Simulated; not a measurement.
**EuAgSeF: density, localisation and related maps**

```
CELL_PARAMETERS angstrom
4.19447 0.00000 0.00000
0.00000 4.19447 0.00000
0.00000 0.00000 9.35547
ATOMIC_POSITIONS crystal
Eu 0.50000 0.00000 0.34679
Eu 0.00000 0.50000 0.65321
Ag 0.00000 0.00000 0.00000
Ag 0.50000 0.50000 0.00000
Se 0.00000 0.50000 0.19706
Se 0.50000 0.00000 0.80294
F 0.00000 0.00000 0.50000
F 0.50000 0.50000 0.50000
```

Space group P4/nmm; Hubbard U of 7 eV on Eu f only; spin-polarised.

All numbers below come from DFT PBE+U, scalar-relativistic, plane waves, PAW.

The density is the valence pseudo-density of a PAW calculation; it isn't the true density close to the nuclei.

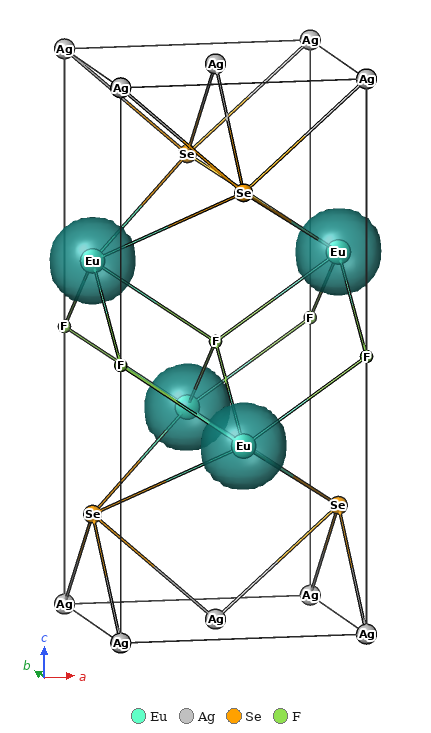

Figure 1. Isosurfaces of the spin density at +0.8 (teal) and −0.8 e/Å³ (pink), seen slightly off an axis. Sticks mark near contacts.

### Where is the spin, and how is it ordered?

The largest spin moments sit on Eu: +6.8 μB (×2) in one cell of 8 atoms: parallel moments (a ferromagnetic arrangement) in this solution. The cell of the calculation (8 atoms) carries 14.0 μB of net spin moment. Only one sign reaches the isovalue.

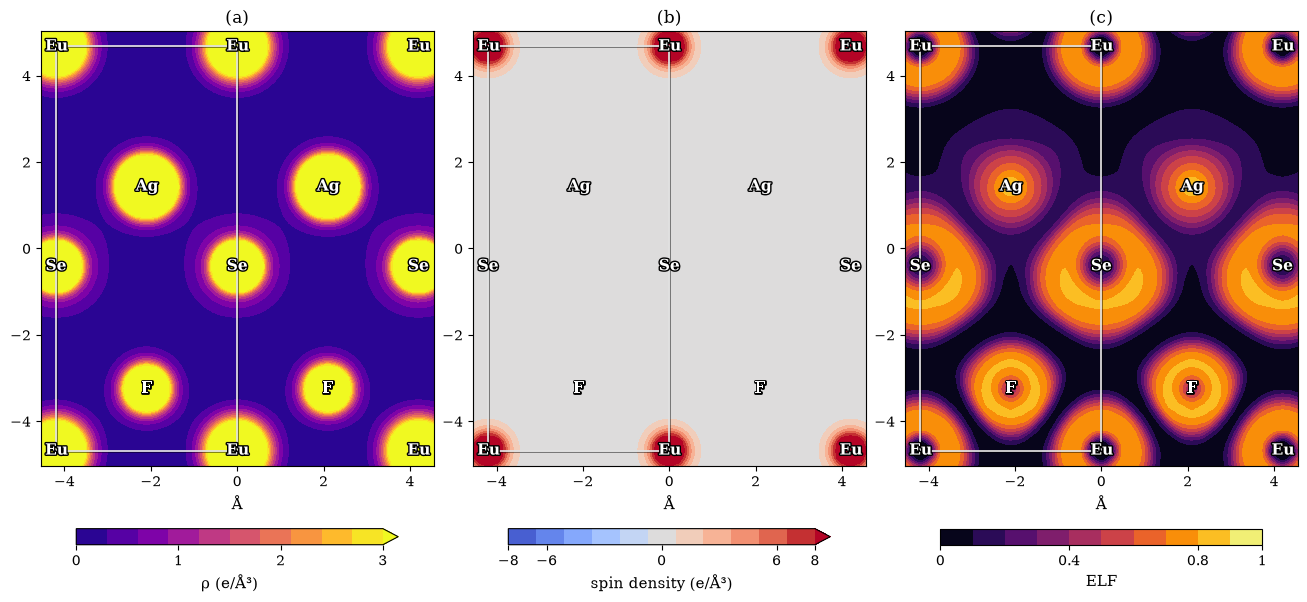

Figure 2. (a) valence pseudo-density; (b) spin density (up minus down); (c) electron localisation function on the (100) plane of the conventional cell.

### What does the map show?

- The plane passes through Eu, Ag, Se and F nuclei.
- Eu–F (2.54 Å): ρ at the midpoint is about 0.25 e/Å³; the ELF is about 0.10 at the midpoint: no shared electron pair shows on this line.
- Ag–Se (2.79 Å): the density is about 0.28 e/Å³ at the midpoint; the ELF is about 0.25 at the midpoint and 0.15 at its lowest between the atoms.
- Between the atoms the lowest density in this plane is 0.01 e/Å³.
- The features right at Eu and Ag lie inside the PAW spheres, where the map follows smoothed inner orbitals and isn't to be read closely.

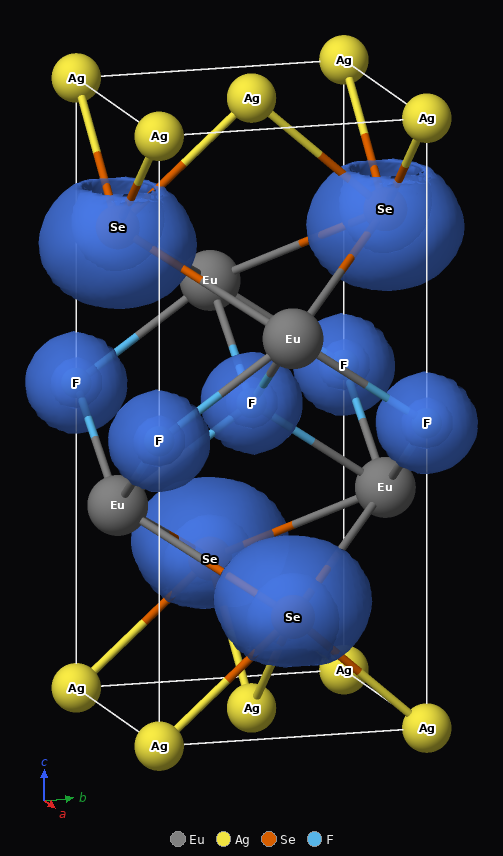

Figure 3. Isosurface of the ELF at 0.75 (blue), seen slightly off an axis. Core shells and regions of very low density are left out. Sticks mark near contacts.

### Describe the localisation domains.

The ELF exceeds this value in two regions wrapped around F (the valence shell of each) and two regions wrapped around Se (the valence shell of each), counted in one cell of 8 atoms. Any copies at cell faces, edges or corners count once.

### Does the calculation make it a metal, or give it a gap?

It is gapped, with a Kohn–Sham gap of 0.83 eV on the k-point mesh, an upper bound to the gap of this method.

Cost: the PBE+U cell relaxation behind this (8 atoms in its input) took 2.5 min on 8 threads of Arm Neoverse N1, with a peak memory of 1.4 GiB. The command was `dft run input.yaml --threads 8 --pin off --max-ram 14336MiB --backend cpu --events-out ev --progress --plain --runs-dir out`. The host was shared with other jobs. The program was a development build.
